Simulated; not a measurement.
**CH4NSi: single-point calculation**

- system: CH4NSi, multiplicity 2
- method: UKS r2SCAN-D4/def2-TZVPP

The geometry comes from this level: PBE0-D4/def2-TZVP.

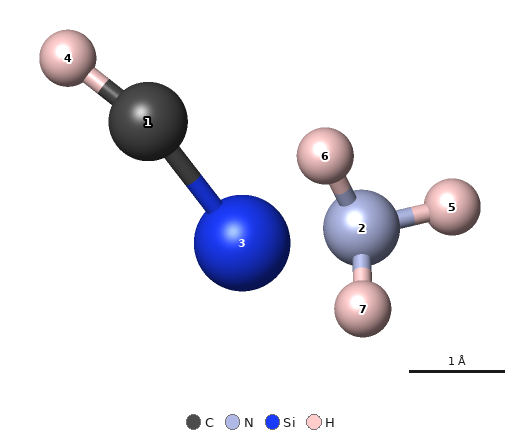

Fig. 1: The structure (ball-and-stick view, seen at a tilt; atoms are numbered from 1 in the order of the input). Bond lengths as drawn: C–H 1.08 Å, C–Si 1.70 Å and H–N 1.01 to 1.02 Å.

Input file
```yaml
crystal:
  periodic: [false, false, false]
  atoms:
    - {symbol: C, position_ang: [-1.185996, -1.247695, 0.329340]}
    - {symbol: N, position_ang: [0.671695, 0.706944, -0.186486]}
    - {symbol: Si, position_ang: [0.356144, -1.336768, -0.390122]}
    - {symbol: H, position_ang: [-2.110664, -1.687507, 0.676809]}
    - {symbol: H, position_ang: [0.799899, 1.166069, -1.082399]}
    - {symbol: H, position_ang: [-0.169412, 1.062734, 0.258079]}
    - {symbol: H, position_ang: [1.475489, 0.914267, 0.397316]}
basis:
  gaussian: {orbitals: def2-TZVPP}
magnetization: {spin_polarized: true, initial_magnetization: 1}
hamiltonian: {xc: r2scan, dispersion: d4}
```

Hardware: 2 threads of Arm Neoverse V1, 23 GiB of memory available, shared host.

Launched with:
```bash
dft run in.yaml --threads 2 --pin off --events-out ev --progress --plain --max-ram 4352MiB
```

The program's output
```
Functional definition: r2SCAN
  name "r2SCAN"
  cite "Furness, Kaplan, Ning, Perdew & Sun, J. Phys. Chem. Lett. 11, 8208 (2020) doi:10.1021/acs.jpclett.0c02405"
  cite "Furness, Kaplan, Ning, Perdew & Sun, J. Phys. Chem. Lett. 11, 9248 (2020) doi:10.1021/acs.jpclett.0c03077"
  parent r2scan
  parameter k0 = 0.174
  parameter k1 = 0.065
  parameter a1 = 4.9479
  exchange = r2scan_x(k0 = k0, k1 = k1, a1 = a1)
  correlation = r2scan_c
859 factors; their error is unknown
mean field evaluation 1: about -10443.3168 eV, gradient 6.5e1 eV
mean field evaluation 2: about -10360.2072 eV, gradient 1.1e2 eV
mean field evaluation 4: about -10455.2602 eV, gradient 3.9e1 eV
mean field evaluation 8: about -10465.4418 eV, gradient 5.3e-1 eV
mean field evaluation 16: about -10465.4259 eV, gradient 7.9e-3 eV
mean field evaluation 32: about -10464.0015 eV, gradient 6.2e0 eV
mean field -10465.42587903 eV, -384.5973073338 hartree, gradient 2.6e-5 eV, S^2 0.770626; 4 other end points of the search recorded, 0 dependent functions left out
reference -10465.42589146 eV, -384.5973077907 hartree; 16, 15 occupied and 144, 145 virtual orbitals, 859 factors
Total energy: -10465.45252544 eV, -384.5982865714 hartree
```

Results in brief

| quantity | value |
| --- | --- |
| outcome | converged |
| total energy | −10465.4525 eV |
| mean-field energy | −10465.4259 eV |
| dispersion energy | −0.0266 eV |
| ⟨S²⟩ | 0.771 |
| SCF solution under orbital rotations | stable |
| wall time | 9 s (CPU time 17 s) |
| peak memory | 0.31 GiB |
